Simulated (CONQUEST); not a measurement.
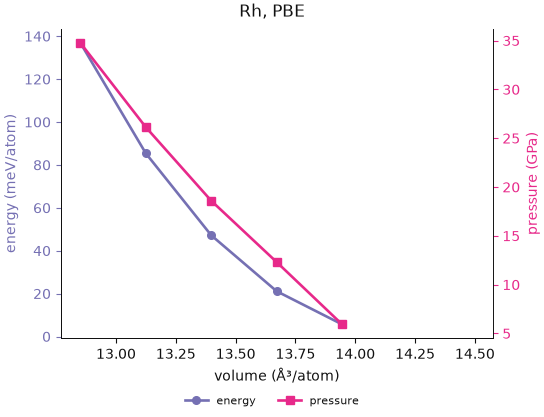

The figure shows the energy and pressure against volume for Rh, space group Fm-3m (No. 225).

Starting cell:
```
Rh
1.0
     2.68397    0.00000    0.00000
     0.00000    2.68397    0.00000
     0.00000    0.00000    3.79570
Rh
2
Direct
  0.00000 0.00000 0.00000
  0.50000 0.50000 0.50000
```

Calculation (CONQUEST 1.3): DFT in numerical atomic orbitals with pseudopotentials, no spin polarisation; energies at scaled volumes of the given cell, shape and fractions fixed, counted from the fit's minimum, third-order Birch-Murnaghan fit. Level: PBE.

- k mesh: 10×10×7
- occupations: Fermi–Dirac
- smearing width: 0.05 eV
- potentials: PseudoDojo NC PBE
- program settings: basis DZP, grid points 32,32,36

The points at volume 14.22 Å³/atom and 14.49 Å³/atom are left out of the plot. What values does the calculation give there?

| volume (Å³/atom) | energy (meV/atom) | pressure (GPa) |
| --- | --- | --- |
| 14.22 | 0 | 0.55 |
| 14.49 | 3 | −3.61 |

The PBE equation of state behind this took 12 min of wall time on one thread of Intel Xeon Platinum 8488C (Sapphire Rapids). The host was shared with other jobs, which can slow a run.
